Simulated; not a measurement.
# C8H12O2: one molecule under many settings

How do the results and run time of C8H12O2 respond when the settings are drawn wide?

Program: an electronic-structure code, Gaussian basis. Level of theory: the settings change from run to run. These are calculated values, not measurements.

**1. The geometry**

The geometry comes from an earlier relaxation with PBE0-D4 in a triple-zeta def2 set; it is a stationary point, not always the lowest conformer.

SMILES `CC1(C)C(=O)C(C)(C)C1=O`, 22 atoms, charge 0, spin multiplicity 1.

Atoms are counted from 1 here; the program's logs count them from 0.

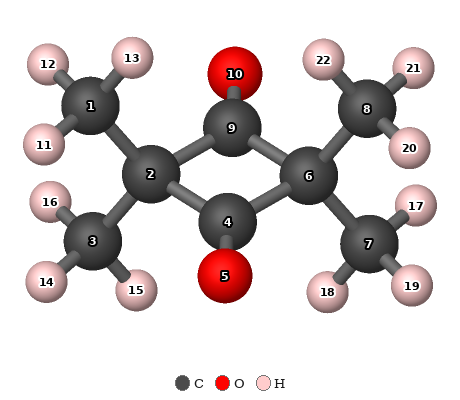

The geometry (carbon dark grey, oxygen red, hydrogen pink); atoms are numbered from 1 in the order of the file.

**2. r2SCAN50/ANO-RCC-VTZP**

in.yaml reads:

```yaml
crystal:
  periodic: [false, false, false]
  atoms:
    - {symbol: C, position_ang: [0.801052, -2.040184, -0.831645]}
    - {symbol: C, position_ang: [-0.203594, -1.090153, -0.198214]}
    - {symbol: C, position_ang: [-1.515108, -1.783691, 0.136375]}
    - {symbol: C, position_ang: [-0.369504, 0.241546, -0.948964]}
    - {symbol: O, position_ang: [-0.791111, 0.517111, -2.031446]}
    - {symbol: C, position_ang: [0.203829, 1.090127, 0.198109]}
    - {symbol: C, position_ang: [-0.801344, 2.039676, 0.831487]}
    - {symbol: C, position_ang: [1.515113, 1.784227, -0.136099]}
    - {symbol: C, position_ang: [0.370021, -0.241603, 0.948742]}
    - {symbol: O, position_ang: [0.792040, -0.517206, 2.031054]}
    - {symbol: H, position_ang: [0.389780, -2.451541, -1.756026]}
    - {symbol: H, position_ang: [1.017495, -2.861721, -0.145303]}
    - {symbol: H, position_ang: [1.742751, -1.542017, -1.071777]}
    - {symbol: H, position_ang: [-1.961051, -2.191400, -0.773431]}
    - {symbol: H, position_ang: [-2.236397, -1.101347, 0.591093]}
    - {symbol: H, position_ang: [-1.333333, -2.601277, 0.837340]}
    - {symbol: H, position_ang: [-0.390321, 2.451327, 1.755846]}
    - {symbol: H, position_ang: [-1.742791, 1.541042, 1.071629]}
    - {symbol: H, position_ang: [-1.018196, 2.861038, 0.145063]}
    - {symbol: H, position_ang: [1.333155, 2.602083, -0.836698]}
    - {symbol: H, position_ang: [1.960859, 2.191652, 0.773932]}
    - {symbol: H, position_ang: [2.236642, 1.102302, -0.591069]}
basis:
  gaussian: {orbitals: ANO-RCC-VTZP}
hamiltonian: {xc: {name: r2SCAN50}}
```

Launch:

```sh
dft run in.yaml --threads 5 --pin off --events-out ev --progress --plain --max-ram 66560MiB --backend cuda --devices 0, --max-vram 37GiB
```

The program printed:

```text
Functional definition: r2SCAN50
  name "r2SCAN50"
  cite "Bursch, Neugebauer, Ehlert & Grimme, J. Chem. Phys. 156, 134105 (2022) doi:10.1063/5.0086040"
  cite "Furness, Kaplan, Ning, Perdew & Sun, J. Phys. Chem. Lett. 11, 8208 (2020) doi:10.1021/acs.jpclett.0c02405"
  cite "Furness, Kaplan, Ning, Perdew & Sun, J. Phys. Chem. Lett. 11, 9248 (2020) doi:10.1021/acs.jpclett.0c03077"
  parent r2scan
  parameter a = 0.5
  parameter k0 = 0.174
  parameter k1 = 0.065
  parameter a1 = 4.9479
  exchange = (1 - a)*r2scan_x(k0 = k0, k1 = k1, a1 = a1) + a*exact_x
  correlation = r2scan_c
3226 factors; their error is unknown
mean field evaluation 1: about -12576.7216 eV, gradient 7.0e1 eV
mean field evaluation 2: about -12579.2390 eV, gradient 6.5e1 eV
mean field evaluation 4: about -12586.7548 eV, gradient 3.9e0 eV
mean field evaluation 8: about -12586.7952 eV, gradient 6.8e-2 eV
mean field evaluation 16: about -12586.8017 eV, gradient 3.5e-5 eV
mean field -12586.80170071 eV, -462.5564308604 hartree, gradient 3.5e-5 eV, S^2 0.000000; 0 other end points of the search recorded, 0 dependent functions left out
reference -12586.80171574 eV, -462.5564314127 hartree; 38, 38 occupied and 430, 430 virtual orbitals, 3226 factors
Total energy: -12586.80171574 eV, -462.5564314127 hartree
Relativity: scalar
```

Run time: 13 s. Hardware: 1 × H100 (card shared with other runs) with 5 threads of AMD EPYC 7R13, shared host; peak host memory 1.4 GiB.

**3. LC-wPBE/cc-pVTZ-DK**

This run has the search for lower states set to off.

in.yaml: that of step 2 with these lines changed.

```diff
@@ -26,3 +26,5 @@
 basis:
-  gaussian: {orbitals: ANO-RCC-VTZP}
-hamiltonian: {xc: {name: r2SCAN50}}
+  gaussian: {orbitals: cc-pVTZ-DK}
+hamiltonian: {xc: {name: LC-wPBE}}
+scf: {lower_state_search: off}
+output: {forces: true}
```

The command is unchanged.

The program printed, shortened:

```text
Functional definition: LC-wPBE
  name "LC-wPBE"
  cite "Vydrov & Scuseria, J. Chem. Phys. 125, 234109 (2006) doi:10.1063/1.2409292"
  cite "Heyd & Scuseria, J. Chem. Phys. 120, 7274 (2004) doi:10.1063/1.1668634"
  cite "Ernzerhof & Perdew, J. Chem. Phys. 109, 3313 (1998) doi:10.1063/1.476928"
  cite "Perdew, Burke & Ernzerhof, Phys. Rev. Lett. 77, 3865 (1996) doi:10.1103/PhysRevLett.77.3865"
  parent pbe
[...]
2374 factors; their error is unknown
758 factors; integrals over basis functions are off by at most 1.7e-5 eV
[...]
mean field -12587.97704334 eV, -462.5996239055 hartree, gradient 7.1e-6 eV, S^2 0.000000; 0 other end points of the search recorded, 0 dependent functions left out
[...]
reference -12587.97704335 eV, -462.5996239058 hartree; 38, 38 occupied and 430, 430 virtual orbitals, 2374 factors
Total energy: -12587.97704335 eV, -462.5996239058 hartree
Relativity: scalar
[...]
Atom 14 at    -2.236397    -1.101347     0.591093 Å, force     0.045952    -0.046389    -0.029713 eV/Å
Atom 15 at    -1.333333    -2.601277     0.837340 Å, force    -0.012940     0.064556    -0.054686 eV/Å
Atom 16 at    -0.390321     2.451327     1.755846 Å, force    -0.031165    -0.033230    -0.072428 eV/Å
Atom 17 at    -1.742791     1.541042     1.071629 Å, force     0.061062     0.034542    -0.015038 eV/Å
Atom 18 at    -1.018196     2.861038     0.145063 Å, force     0.017621    -0.065000     0.052788 eV/Å
Atom 19 at     1.333155     2.602083    -0.836698 Å, force     0.012909    -0.064599     0.054563 eV/Å
Atom 20 at     1.960859     2.191652     0.773932 Å, force    -0.035807    -0.032681    -0.070532 eV/Å
Atom 21 at     2.236642     1.102302    -0.591069 Å, force    -0.045989     0.046353     0.029746 eV/Å
Dipole moment:    -0.000240     0.000022     0.000101 e Å
Checks for a lower state left out: stability, starts, cluster_reference, orbital_swaps, neighbouring_geometries, increment
```

Wall time 11 s (1 × H100 (card shared with other runs) with 5 threads of AMD EPYC 7R13, shared host).

Largest force 0.101 eV/Å, dipole 0.00 D.

**4. B97M-V/def2-mTZVP**

Options: high accuracy.

in.yaml: that of step 3 with these lines changed.

```diff
@@ -26,5 +26,5 @@
 basis:
-  gaussian: {orbitals: cc-pVTZ-DK}
-hamiltonian: {xc: {name: LC-wPBE}}
-scf: {lower_state_search: off}
+  gaussian: {orbitals: def2-mTZVP}
+hamiltonian: {xc: {name: B97M-V}}
+accuracy: high
 output: {forces: true}
```

Launch:

```sh
dft run in.yaml --threads 5 --pin off --events-out ev --progress --plain --max-ram 66560MiB --backend cpu
```

The program printed, shortened:

```text
Functional definition: B97M-V
  name "B97M-V"
  cite "Mardirossian & Head-Gordon, J. Chem. Phys. 142, 074111 (2015) doi:10.1063/1.4907719"
  cite "Becke, J. Chem. Phys. 107, 8554 (1997) doi:10.1063/1.475007"
  cite "Vydrov & Van Voorhis, J. Chem. Phys. 133, 244103 (2010) doi:10.1063/1.3521275"
  # Of w^i u^j: cxij and so on, Table III.
[...]
  gx(w, u) = cx00 + cx01*u + cx02*u^2 + (cx10 + cx11*u)*w
  gss(w, u) = css00 + css02*u^2 + css10*w + (css32*w^3 + css42*w^4)*u^2
  gos(w, u) = cos00 + cos01*u + cos03*u^3 + cos10*w + cos32*w^3*u^2
[...]
      + integral(e_c_pw_mod_opposite_spin*gos(b97_w_opposite, b97_u_opposite)) + vv10(b, c)
5032 factors; integrals over basis functions are off by at most 1.3e-8 eV
[...]
mean field -12588.13154051 eV, -462.6053015716 hartree, gradient 4.1e-8 eV, S^2 0.000000; 0 other end points of the search recorded, 0 dependent functions left out
[...]
Atom 12 at     1.742751    -1.542017    -1.071777 Å, force    -0.086613    -0.062611     0.017824 eV/Å
Atom 13 at    -1.961051    -2.191400    -0.773431 Å, force     0.029679     0.034286     0.112596 eV/Å
Atom 14 at    -2.236397    -1.101347     0.591093 Å, force     0.060177    -0.078831    -0.043507 eV/Å
Atom 15 at    -1.333333    -2.601277     0.837340 Å, force    -0.044316     0.082552    -0.077213 eV/Å
Atom 16 at    -0.390321     2.451327     1.755846 Å, force    -0.065326    -0.030360    -0.097690 eV/Å
Atom 17 at    -1.742791     1.541042     1.071629 Å, force     0.086531     0.062619    -0.017832 eV/Å
Atom 18 at    -1.018196     2.861038     0.145063 Å, force     0.008645    -0.078566     0.092150 eV/Å
Atom 19 at     1.333155     2.602083    -0.836698 Å, force     0.044288    -0.082591     0.077091 eV/Å
Atom 20 at     1.960859     2.191652     0.773932 Å, force    -0.029627    -0.034193    -0.112672 eV/Å
Atom 21 at     2.236642     1.102302    -0.591069 Å, force    -0.060224     0.078830     0.043576 eV/Å
Dipole moment:    -0.000235     0.000022     0.000099 e Å
```

It took 59 s on 5 threads of AMD EPYC 7R13, shared host; peak memory 2.4 GiB.

Largest force 0.513 eV/Å, dipole 0.00 D.

**5. PBE0/STO-3G**

This run has charge +1, multiplicity 2, coordinates scaled by 1.12.

in.yaml reads:

```yaml
crystal:
  periodic: [false, false, false]
  atoms:
    - {symbol: C, position_ang: [0.897179, -2.285006, -0.931443]}
    - {symbol: C, position_ang: [-0.228025, -1.220972, -0.221999]}
    - {symbol: C, position_ang: [-1.696920, -1.997734, 0.152740]}
    - {symbol: C, position_ang: [-0.413844, 0.270532, -1.062839]}
    - {symbol: O, position_ang: [-0.886045, 0.579165, -2.275220]}
    - {symbol: C, position_ang: [0.228289, 1.220943, 0.221883]}
    - {symbol: C, position_ang: [-0.897505, 2.284437, 0.931266]}
    - {symbol: C, position_ang: [1.696927, 1.998334, -0.152430]}
    - {symbol: C, position_ang: [0.414423, -0.270595, 1.062591]}
    - {symbol: O, position_ang: [0.887085, -0.579271, 2.274781]}
    - {symbol: H, position_ang: [0.436554, -2.745725, -1.966749]}
    - {symbol: H, position_ang: [1.139595, -3.205127, -0.162739]}
    - {symbol: H, position_ang: [1.951881, -1.727059, -1.200390]}
    - {symbol: H, position_ang: [-2.196377, -2.454368, -0.866242]}
    - {symbol: H, position_ang: [-2.504765, -1.233509, 0.662025]}
    - {symbol: H, position_ang: [-1.493333, -2.913430, 0.937820]}
    - {symbol: H, position_ang: [-0.437159, 2.745486, 1.966548]}
    - {symbol: H, position_ang: [-1.951926, 1.725967, 1.200224]}
    - {symbol: H, position_ang: [-1.140379, 3.204362, 0.162471]}
    - {symbol: H, position_ang: [1.493133, 2.914334, -0.937102]}
    - {symbol: H, position_ang: [2.196162, 2.454650, 0.866804]}
    - {symbol: H, position_ang: [2.505039, 1.234578, -0.661997]}
basis:
  gaussian: {orbitals: STO-3G}
total_charge: 1
magnetization: {spin_polarized: true, initial_magnetization: 1}
hamiltonian: {xc: {name: PBE0}}
output: {forces: true}
```

The command is unchanged.

The program printed, shortened:

```text
Functional definition: PBE0
  name "PBE0"
  cite "Adamo & Barone, J. Chem. Phys. 110, 6158 (1999) doi:10.1063/1.478522"
  cite "Perdew, Burke & Ernzerhof, Phys. Rev. Lett. 77, 3865 (1996) doi:10.1103/PhysRevLett.77.3865"
  parent pbe
[...]
879 factors; integrals over basis functions are off by at most 3.6e-5 eV
[...]
mean field -12401.44580655 eV, -455.7447273888 hartree, gradient 5.1e-5 eV, S^2 0.779210; 2 other end points of the search recorded, 0 dependent functions left out
[...]
reference -12401.44583268 eV, -455.7447283490 hartree; 38, 37 occupied and 24, 25 virtual orbitals, 879 factors
Total energy: -12401.44583268 eV, -455.7447283490 hartree
Atom 0 at     0.897179    -2.285006    -0.931443 Å, force     0.611587    -0.484801    -0.361836 eV/Å
Atom 1 at    -0.228025    -1.220972    -0.221999 Å, force    -0.120805    -0.656564    -0.120008 eV/Å
[...]
Atom 12 at     1.951881    -1.727059    -1.200390 Å, force    -3.306546    -1.492739     0.908479 eV/Å
Atom 13 at    -2.196377    -2.454368    -0.866242 Å, force     1.708682     1.402553     2.986176 eV/Å
Atom 14 at    -2.504765    -1.233509     0.662025 Å, force     2.626426    -2.149794    -1.570559 eV/Å
Atom 15 at    -1.493333    -2.913430     0.937820 Å, force    -0.402354     2.780898    -2.430746 eV/Å
Atom 16 at    -0.437159     2.745486     1.966548 Å, force    -1.193277    -1.459610    -3.201497 eV/Å
Atom 17 at    -1.951926     1.725967     1.200224 Å, force     3.305796     1.494315    -0.908528 eV/Å
Atom 18 at    -1.140379     3.204362     0.162471 Å, force     0.918261    -2.837427     2.215745 eV/Å
Atom 19 at     1.493133     2.914334    -0.937102 Å, force     0.402925    -2.781973     2.429494 eV/Å
Atom 20 at     2.196162     2.454650     0.866804 Å, force    -1.707932    -1.401643    -2.986998 eV/Å
Atom 21 at     2.505039     1.234578    -0.661997 Å, force    -2.627145     2.148388     1.571358 eV/Å
Dipole moment:    -0.000083     0.000007     0.000034 e Å
```

It took 3 s on 5 threads of AMD EPYC 7R13, shared host.

Largest force 6.964 eV/Å, ⟨S²⟩ 0.779.

(Part 1 of 2 ends here.)
